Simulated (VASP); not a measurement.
# Density of states of LaIrSi₃

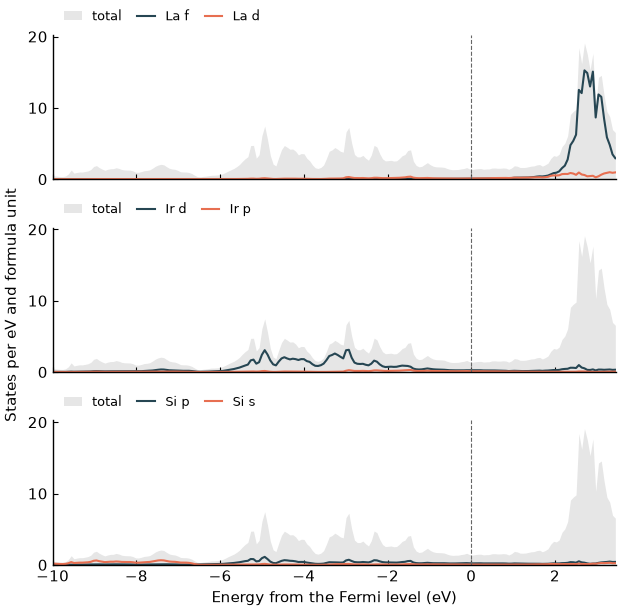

LaIrSi₃ (space group I4mm, No. 107), with a = 4.284 Å and c = 9.879 Å. Computed with r²SCAN in VASP (9 × 9 × 9 k-points). Projections count the spheres around the atoms, so they don't add up to the total; percentages are shares of the projected part. Zero is the Fermi level. Bands go on below the plot.

At the Fermi level the density of states is 1.3 states per eV and formula unit, a mix of Ir d (30 %), Si p (28 %) and Ir p (14 %). The highest peak of filled states in the plot, at about −4.9 eV, is mainly Ir d (65 %) with Si p (23 %).

Empty 4f states come out too low at this level. The run has no spin–orbit coupling, which matters for Ir.

Measured cost: 2.7 min on 4 MPI ranks of Intel Xeon 6975P-C (Granite Rapids), shared host (VASP, SCF and DOS, r2SCAN, LaSi3Ir, 5 atoms, k-mesh 9×9×9, cutoff 400 eV).
